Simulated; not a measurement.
**SrAl2S4 (Cccm):V_S (site 1), thermodynamic levels from a 56-atom cell**

Charge states of V_S (site 1) in SrAl2S4 (Cccm), set against the band edges. Model: a cell of 56 host atoms with 1 S taken out.

Calculated with an electronic-structure code; place-levels on PBEsol runs: charge-transition levels and formation energies with image-charge correction and potential alignment at the atomic sites.

## 1. The structure

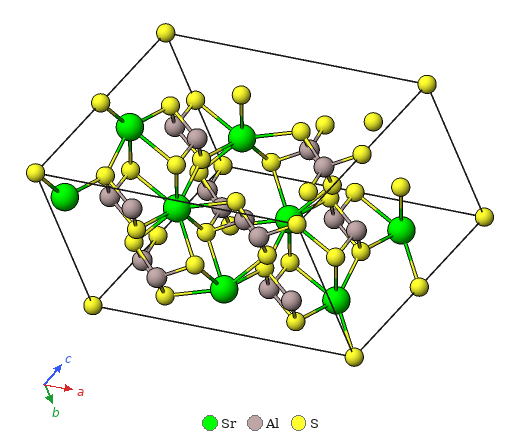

The cell as given, from a free direction (strontium green, aluminium light grey, sulfur yellow). Bonds to atoms that aren't drawn are left out. Some periodic images of atoms are drawn too.

The cell holds 55 atoms: 8 Sr, 16 Al and 31 S. Cell: a = 14.695 Å, b = 11.978 Å, c = 11.937 Å, α = 75.8°, β = 52.2°, γ = 52.0°. It derives from SrAl2S4 (space group Cccm). Nearest the centre at fractional (0.324, 0.676, 0.591): Al13 at 2.25 Å, Al10 at 2.29 Å, Sr6 at 3.07 Å, Sr2 at 3.07 Å, S29 at 3.27 Å, S28 at 3.42 Å, S30 at 3.63 Å, Al12 at 3.71 Å.

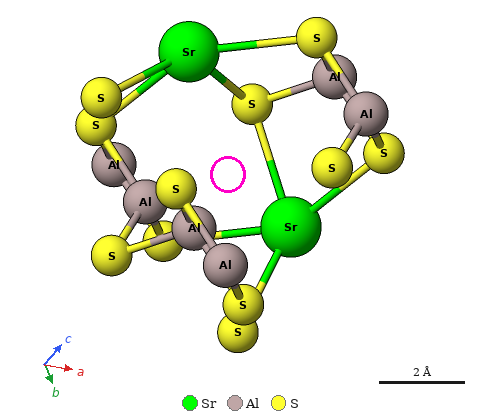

The atoms within 5 Å of the centre. A ring marks the centre wherever it is empty.

Screening for the image-charge correction: ε∞ = (5.15, 4.65, 4.64), ε0 = (9.32, 8.46, 7.92), from a response run on this crystal (DFPT, PBEsol) at that run's own cell.

The cell's shortest repeat is 11.8 Å.

## 2. What was run first

A transition level is the Fermi level at which two charge states cost the same, so each charge needs its own total energy, at its own relaxed structure.

Each atom starts 0.05 Å or so off its site in a random direction: a symmetric start keeps its symmetry, and would miss off-centre moves and Jahn–Teller distortions. Forces are taken at one point at (¼, ¼, ¼). The cell holds 1 electron more than the neutral one, with a uniform background that keeps it neutral on the whole. The electron count is odd, so at least one spin is unpaired; this run locks the moment at 1 μB.

The sampling was tested on the host first: at the k-points planned (1x1x1 shifted 0.25 0.25 0.25) its energy lies 0.001 eV an atom from the dense-mesh value, under the bound of 0.02 eV set for this test; that bounds the host's error, not the defect's.

One of the inputs; charge, spin and start change from state to state.

File qm1_M1.relax/input.yaml:

```yaml
crystal:
  lattice:
    - [0.0, 10.36681709, 10.41477452]
    - [5.91708563, 0.0, 10.41477452]
    - [5.91708563, 10.36681709, 0.0]
  atoms:
    - { symbol: Sr, position: [0.375, 0.875, 0.125] }
    - { symbol: Sr, position: [0.375, 0.875, 0.625] }
    - { symbol: Sr, position: [0.875, 0.375, 0.125] }
[... 3 atom lines left out ...]
    - { symbol: Sr, position: [0.625, 0.125, 0.375] }
[... 3 atom lines left out ...]
    - { symbol: Al, position: [0.61860939, 0.38139061, 0.11981368] }
    - { symbol: Al, position: [0.61860939, 0.38139061, 0.61981368] }
    - { symbol: Al, position: [0.38139061, 0.61860939, 0.38018632] }
    - { symbol: Al, position: [0.38139061, 0.61860939, 0.88018632] }
    - { symbol: Al, position: [0.88139061, 0.11860939, 0.38018632] }
[... 1 atom line left out ...]
    - { symbol: Al, position: [0.36981368, 0.13018632, 0.36860939] }
[... 11 atom lines left out ...]
    - { symbol: S, position: [0.17636385, 0.82363615, 0.40893283] }
    - { symbol: S, position: [0.17636385, 0.82363615, 0.90893283] }
    - { symbol: S, position: [0.67636385, 0.32363615, 0.40893283] }
[... 9 atom lines left out ...]
    - { symbol: S, position: [0.41743096, 0.91743096, 0.33256904] }
[... 4 atom lines left out ...]
    - { symbol: S, position: [0.08256904, 0.08256904, 0.66743096] }
    - { symbol: S, position: [0.58256904, 0.58256904, 0.16743096] }
    - { symbol: S, position: [0.58256904, 0.58256904, 0.66743096] }
[... 1 atom line left out ...]
    - { symbol: S, position: [0.08256904, 0.58256904, 0.66743096] }
[... 2 atom lines left out ...]
    - { symbol: S, position: [0.41743096, 0.41743096, 0.33256904] }
    - { symbol: S, position: [0.41743096, 0.41743096, 0.83256904] }
[... 1 atom line left out ...]
    - { symbol: S, position: [0.91743096, 0.91743096, 0.83256904] }
  supercell: [1, 1, 1]
  defects: [{ vacancy: 25 }]
total_charge: -1
basis:
  ecutwfc: 420
  xc_grid: 2
hamiltonian:
  xc: pbesol
kpoints:
  mp_grid: { grid: [1, 1, 1], shift: [0.25, 0.25, 0.25] }
magnetization:
  spin_polarized: true
  initial_magnetization: 1
  spin_locking: { lock_magnetization: hard }
scf:
  occupations: { method: fixed }
  max_iter: 100
output:
  forces: true
  charged_corrections: { epsilon: [5.15, 4.65, 4.64], static_epsilon: [9.32, 8.46, 7.92] }
relax:
  f_tol: 0.02
  max_steps: 80
  random_displacement: { amplitude: 0.05, seed: 2540 }
checkpoint:
  write: "../qm1_M1.relax.run"
  compress: false
  write_wavefunctions: true
  write_every: 100000
```

The run is started by

```bash
$ dft run input.yaml --threads 4 --pin off --max-ram 7536MiB --backend cpu --events-out ev --progress --plain --runs-dir out
```

Defect states can disperse in a cell of this size, so the energy is taken again at a 2×2×2 shifted mesh, on the relaxed structure.

The run of this state that the levels use, under PBEsol:

File qm1_M1.point/input.yaml:

```yaml
crystal:
  checkpoint: "../qm1_M1.relax.run"
  host: checkpoint
total_charge: -1
basis:
  ecutwfc: 420
  xc_grid: 2
hamiltonian:
  xc: pbesol
kpoints:
  mp_grid: { grid: [2, 2, 2], shift: [0.5, 0.5, 0.5] }
magnetization:
  spin_polarized: true
  initial_magnetization: 1
  spin_locking: { lock_magnetization: hard }
scf:
  occupations: { method: fermi_dirac, width: 0.01 }
  max_iter: 100
output:
  forces: true
  eigenvalues: true
  charged_corrections:
    epsilon: [5.15, 4.65, 4.64]
    static_epsilon: [9.32, 8.46, 7.92]
    defect_position: [0.323636, 0.676364, 0.591067]
  eigenstates: { localisation: true }
  populations: true
  efg: {}
checkpoint:
  read: "../qm1_M1.relax.run"
  write: "../qm1_M1.point.run"
  compress: false
  write_wavefunctions: false
  write_every: 100000
```

Relaxations under PBEsol at one point at (¼, ¼, ¼); times on 4 threads of Arm Neoverse V1, shared host:

| charge | moment (μB) | occupations | outcome | steps | largest displacement against the far atoms (Å) | time |
| --- | --- | --- | --- | --- | --- | --- |
| −1 | 1 | fixed | converged | 10 | 0.47 | 3.8 min |
| 0 | 0 | fixed | converged | 6 | 0.25 | 65 s |
| +1 | 1 | fixed | converged | 14 | 1.16 | 5.2 min |
| +2 | 0 | fixed | converged | 11 | 1.20 | 1.8 min |

Single points under PBEsol at a 2×2×2 shifted mesh; times on 4 threads of Arm Neoverse V1, shared host:

| charge | moment (μB) | occupations | outcome | time |
| --- | --- | --- | --- | --- |
| −1 | 1 | fermi-dirac | converged | 3.1 min |
| 0 | 0 | fermi-dirac | converged | 86 s |
| +1 | 1 | fermi-dirac | converged | 2.8 min |
| +2 | 0 | fermi-dirac | converged | 88 s |

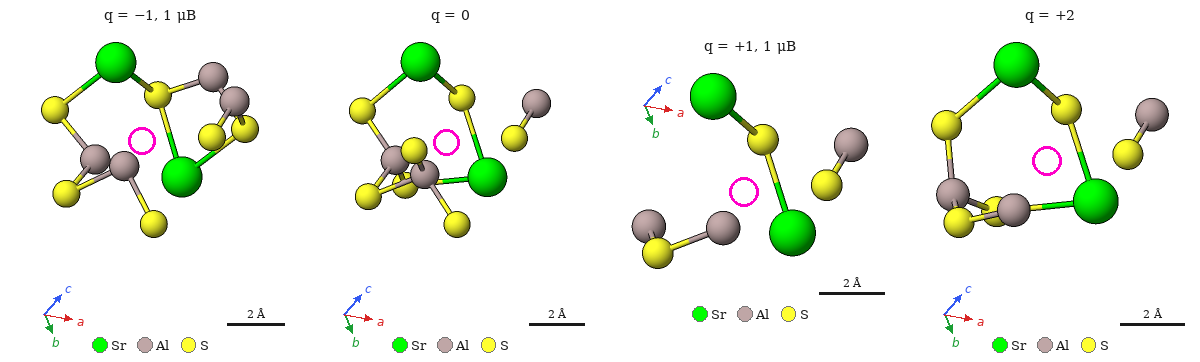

The structures near the centre after relaxation with PBEsol, by charge. A ring marks the centre wherever it is empty.

Distances (Å) from the ideal centre to the nearest atoms after relaxation with PBEsol:

| charge | moment (μB) | 1. | 2. | 3. | 4. | 5. | 6. |
| --- | --- | --- | --- | --- | --- | --- | --- |
| −1 | 1 | Al 1.88 | Al 2.04 | Sr 2.96 | Sr 3.07 | S 3.23 | S 3.33 |
| 0 | 0 | Al 2.02 | Al 2.18 | Sr 3.11 | Sr 3.12 | S 3.19 | S 3.54 |
| +1 | 1 | Al 2.02 | Sr 3.14 | Sr 3.14 | S 3.15 | S 3.37 | Al 3.41 |
| +2 | 0 | Al 2.70 | S 3.16 | Sr 3.23 | Sr 3.23 | Al 3.45 | S 3.47 |

## 3. place-levels, PBEsol

A charged cell interacts with its images and the background, and its potential has another zero than the host's. place-levels removes the first by a point-charge model, screened by the static dielectric constant since the ions have relaxed around the charge, and the second by comparing potentials at atoms far from the defect.

The host is a run of the defect-free crystal in the same cutoffs, grids and k-points, so that basis and sampling errors cancel in part in the differences. Its band edges come from a run of the primitive cell that searches the zone for them. The host is run in a cell of 28 atoms on a matching mesh. Chemical potentials are energies per atom of S (S12 rings, Pnnm, not the stable S8 form), run with the same functional and cutoff.

File levels.point.yaml:

```yaml
host:
  run: host.point.run
  levels_from: { run: edges.point.run }
states: [qm1_M1.point.run, q0.point.run, qp1_M1.point.run, qp2.point.run]
geometry_from:
  qm1_M1.point.run: qm1_M1.relax.run
  q0.point.run: q0.relax.run
  qp1_M1.point.run: qp1_M1.relax.run
  qp2.point.run: qp2.relax.run
  host.point.run: host.relax.run
chemical_potentials:
  S:
    energy: -884.879081
    dataset: "<sha256 of the dataset>"
epsilon: [5.15, 4.65, 4.64]
static_epsilon: [9.32, 8.46, 7.92]
vertical:
  - { from: qm1_M1.point.run, to: qm1_M1.point_neutral.run }
  - { from: qp1_M1.point.run, to: qp1_M1.point_neutral.run }
  - { from: qp2.point.run, to: qp2.point_neutral.run }
```

The run is started by

```bash
$ dft place-levels levels.point.yaml -- --threads 4 --pin off --max-ram 7536MiB
```

Numbers of over 12 decimals in the logs are rounded to 6 here.

Output:

```text
[... repeated set-up lines and file paths are left out, and long positions are rounded to six places ...]
(+2/+1) 1.213 eV above the valence edge, 2.587 eV under the conduction edge
(+1/0) 1.341 eV above the valence edge, 2.459 eV under the conduction edge
(0/-1) 3.451 eV above the valence edge, 0.349 eV under the conduction edge
formation energy of charge +2: +1.002 eV with the Fermi level at the valence edge
formation energy of charge +1: +2.215 eV with the Fermi level at the valence edge
formation energy of charge 0: +3.556 eV with the Fermi level at the valence edge
formation energy of charge -1: +7.007 eV with the Fermi level at the valence edge
vertical -1 to 0: no energy, since no alignment is typed
  the change from vertical[0].from (qm1_M1.point.run) to vertical[0].to (qm1_M1.point_neutral.run): by its potential at epsilon [5.15, 4.65, 4.64] it stands at 0.293 0.670 0.562, with an rms radius of about 3.2 Å (1.6 2.2 1.7 Å across the planes of the cell's [...]
vertical +1 to 0: no energy, since no alignment is typed
  the change from vertical[1].from (qp1_M1.point.run) to vertical[1].to (qp1_M1.point_neutral.run): by its potential at epsilon [5.15, 4.65, 4.64] it stands at 0.357 0.643 0.502, with an rms radius of about 1.7 Å (0.9 0.9 1.1 Å across the planes of the cell's [...]
vertical +2 to 0: no energy, since no alignment is typed
  the change from vertical[2].from (qp2.point.run) to vertical[2].to (qp2.point_neutral.run): by its potential at epsilon [5.15, 4.65, 4.64] it stands at 0.349 0.652 0.500, with an rms radius of about 2.6 Å (1.5 1.5 1.5 Å across the planes of the cell's [...]
  edges by pbesol of host.levels_from (edges.point.run), its mesh sampled to repeats of 31.24 Å (the valence edge +0.086 eV and the conduction edge -0.172 eV from those of the host's own run), gap 3.800 eV; the host is sampled to repeats of 23.87 Å
  the defect's cells are sampled to repeats of 23.87 Å, like sampling
  charge +2: -63852.7747 eV with its correction of +0.431 eV, at epsilon [9.32, 8.46, 7.92], aligned at sites: -0.2310 eV, mean over 18 atomic sites at or beyond 5.92 Å from the host's site at [0.3239, 0.6760, 0.5909] by the defect at [0.3236, 0.6764, [...]
  charge +1: -63847.1200 eV with its correction of +0.018 eV, at epsilon [9.32, 8.46, 7.92], aligned at sites: -0.2050 eV, mean over 18 atomic sites at or beyond 5.92 Å from the host's site at [0.3239, 0.6760, 0.5909] by the defect at [0.3236, 0.6764, [...]
  charge 0: +0.000 eV for its dipole among its images, +0.000 omitted
  charge -1: -63833.4439 eV with its correction of +0.350 eV, at epsilon [9.32, 8.46, 7.92], aligned at sites: -0.1264 eV, mean over 18 atomic sites at or beyond 5.92 Å from the host's site at [0.3239, 0.6760, 0.5909] by the defect at [0.3236, 0.6764, [...]
  of states[3] (qp2.point.run): it parts from the run that its charge is read beside by 2 carriers, of which the mean alone is read, by its potential at epsilon [5.15, 4.65, 4.64], taken for that of held ions (one typed too small widens it): that is narrow, [...]
  of states[2] (qp1_M1.point.run): its alignment with the host at atomic sites is doubtful: the mean over the far sites moves by -0.1008 eV from their farther parts to their nearer, more than 0.05 eV. [...]
  of states[1] (q0.point.run): its displacements don't fall off away from the defect: farther atoms stand 0.022 Å off the host's places. [...]
  of states[0] (qm1_M1.point.run): it parts from the run at its places by a charge that spreads by about 2.2 Å along one vector (1.6 Å or more is wide), by its potential at epsilon [5.15, 4.65, 4.64], taken for that of held ions (one typed too small widens [...]
  of vertical[0].from (qm1_M1.point.run): its displacements don't fall off away from the defect: farther atoms stand 0.024 Å off the host's places. [...]
  of vertical[0].to (qm1_M1.point_neutral.run): its displacements don't fall off away from the defect: farther atoms stand 0.024 Å off the host's places. [...]
  of vertical[1].from (qp1_M1.point.run): its displacements don't fall off away from the defect: farther atoms stand 0.06 Å off the host's places. [...]
  of vertical[1].to (qp1_M1.point_neutral.run): its displacements don't fall off away from the defect: farther atoms stand 0.06 Å off the host's places. [...]
  of vertical[2].from (qp2.point.run): its displacements don't fall off away from the defect: farther atoms stand 0.049 Å off the host's places. [...]
  of vertical[2].to (qp2.point_neutral.run): its displacements don't fall off away from the defect: farther atoms stand 0.049 Å off the host's places. [...]
```

It took 0.49 s on 4 threads of Arm Neoverse V1, shared host.

Under PBEsol the gap is 3.80 eV, (+2/+1) 1.21, (+1/0) 1.34, (0/−1) 3.45 eV.

Levels between the charges placed, in eV above the valence top:

|  | gap (eV) | (+2/+1) | (+1/0) | (0/−1) |
| --- | --- | --- | --- | --- |
| PBEsol | 3.80 | 1.21 | 1.34 | 3.45 |

Corrections by state:

| charge | moment (μB) | image terms and alignment (eV) | band filling (eV) | ε used | over the lowest of its charge, as the program ranks them, band filling apart (eV) |
| --- | --- | --- | --- | --- | --- |
| +2 | 0.0 | 0.431 | - | principal values (7.92, 8.46, 9.32) | 0.000 |
| +1 | 1.0 | 0.018 | - | principal values (7.92, 8.46, 9.32) | 0.000 |
| 0 | 0.0 | 0.000 | - | - | 0.000 |
| −1 | 1.0 | 0.350 | - | principal values (7.92, 8.46, 9.32) | 0.000 |

The charged structures listed were also run neutral, and place-levels reads from each pair, by the potential or the spins, how wide the charge is by which they differ; that can be the carrier of either run.

| charge | rms radius (Å) | spread where it is widest against the cell (Å) | wide from (Å) | reading |
| --- | --- | --- | --- | --- |
| +2 | 2.6 | 1.52 | 1.60 | narrow |
| +1 | 1.7 | 1.14 | 1.60 | narrow |
| −1 | 3.2 | 2.16 | 1.60 | wide |

The neutral runs of these pairs need not share the spin of the lowest neutral state, and very wide values only mean spread over the cell.

From the program's caveats on the states, each cut to its opening words:

- charge +2: it parts from the run that its charge is read beside by 2 carriers, of which the mean alone is read, by its potential at epsilon [5.15, 4.65, 4.64], taken for [...]
- charge +2: its alignment with the host at atomic sites is doubtful: the mean over the far sites moves by -0.1303 eV from their farther parts to their nearer, more than [...]
- charge +2: the far atoms show a dipole or second moment of the defect's charge, for which the correction takes or leaves out 0.428 eV: further moments aren't read, and [...]
- charge +2: its displacements don't fall off away from the defect: farther atoms stand 0.049 Å off the host's places
- charge +1 (1 μB): its alignment with the host at atomic sites is doubtful: the mean over the far sites moves by -0.1008 eV from their farther parts to their nearer, more than [...]
- charge +1 (1 μB): the far atoms show a dipole or second moment of the defect's charge, for which the correction takes or leaves out 0.465 eV: further moments aren't read, and [...]
- charge +1 (1 μB): its displacements don't fall off away from the defect: farther atoms stand 0.06 Å off the host's places
- charge 0: its displacements don't fall off away from the defect: farther atoms stand 0.022 Å off the host's places
- charge −1 (1 μB): it parts from the run at its places by a charge that spreads by about 2.2 Å along one vector (1.6 Å or more is wide), by its potential at epsilon [5.15, 4.65, [...]
- charge −1 (1 μB): the far atoms show a dipole or second moment of the defect's charge, for which the correction takes or leaves out 0.086 eV: further moments aren't read, and [...]
- charge −1 (1 μB): its displacements don't fall off away from the defect: farther atoms stand 0.024 Å off the host's places

Chemical potentials of the elements' reference phases, run alike. Formation energies (elemental references), with the Fermi level at the valence top and at the conduction bottom (gap 3.80 eV):

| charge | at valence top (eV) | at conduction bottom (eV) | correction included (eV) |
| --- | --- | --- | --- |
| +2 | 1.00 | 8.60 | 0.43 |
| +1 | 2.21 | 6.01 | 0.02 |
| 0 | 3.56 | 3.56 | 0.00 |
| −1 | 7.01 | 3.21 | 0.35 |

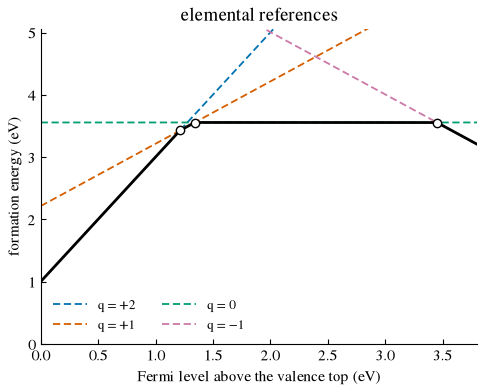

Formation energy against Fermi level; the thick line follows the lowest charge state and circles mark the transition levels.

Charge transition levels, in eV, zero at the valence-band top of the host:

|  | conduction bottom | valence top |
| --- | --- | --- |
| V_S1 | 3.80 | 0.00 |

|  | level | energy (eV) |
| --- | --- | --- |
| V_S1 | (+2/+1) | 1.21 |
| V_S1 | (+1/0) | 1.34 |
| V_S1 | (0/−1) | 3.45 |

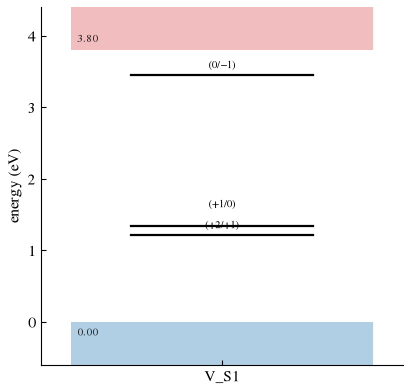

Charge transition levels. Shaded: valence and conduction bands.

## 4. Effect of the sampling

The relaxations' own energies give the levels at their sampling, for comparison.

File levels.relax_mesh.yaml:

```yaml
host:
  run: host.relax.run
  levels_from: { run: edges.relax.run }
states: [qm1_M1.relax.run, q0.relax.run, qp1_M1.relax.run, qp2.relax.run]
chemical_potentials:
  S:
    energy: -884.879081
    dataset: "<sha256 of the dataset>"
```

The run is started by

```bash
$ dft place-levels levels.relax_mesh.yaml -- --threads 4 --pin off --max-ram 7536MiB
```

Output:

```text
(+2/+1) 1.206 eV above the valence edge, 2.594 eV under the conduction edge
(+1/0) 1.318 eV above the valence edge, 2.482 eV under the conduction edge
(0/-1) 3.446 eV above the valence edge, 0.354 eV under the conduction edge
formation energy of charge +2: +1.006 eV with the Fermi level at the valence edge
formation energy of charge +1: +2.212 eV with the Fermi level at the valence edge
formation energy of charge 0: +3.530 eV with the Fermi level at the valence edge
formation energy of charge -1: +6.976 eV with the Fermi level at the valence edge
  edges by pbesol of host.levels_from (edges.relax.run), its mesh sampled to repeats of 31.24 Å (the valence edge +0.116 eV and the conduction edge -0.173 eV from those of the host's own run), gap 3.800 eV; the host is sampled to repeats of 11.94 Å
[... the lines on each state left out ...]
```

Run time: 0.17 s. Hardware: 4 threads.

Levels between neighbouring charges, in eV above the valence top:

|  | gap (eV) | (+2/+1) | (+1/0) | (0/−1) |
| --- | --- | --- | --- | --- |
| one point at (¼, ¼, ¼) | 3.80 | 1.21 | 1.32 | 3.45 |
| a 2×2×2 shifted mesh | 3.80 | 1.21 | 1.34 | 3.45 |

Going from one point at (¼, ¼, ¼) to a 2×2×2 shifted mesh moves the levels that carry no band-filling term by up to 0.02 eV and formation energies against the elements by up to 0.03 eV.

(Continued in part 2 of 2.)

[Logs are printed without paths, hosts, clocks, repeated set-up lines and the standing remarks that a program may print on its own settings, such as how far it seeks lower states.]

[Hosts, paths, dates, database ids (printed as entryN), source tags and the programs' standing remarks are cut or masked in the printed files.]

[Where a table of states has a column of steps, it counts the stored structures, which are thinned; the runs took as many ionic steps or more.]

[A defect's name tells the site on which it was built; relaxed atoms can leave that site.]

[For some hosts the program warned that the k-mesh of the response run may be too coarse for force constants and the static dielectric constant; such warnings are not shown here.]
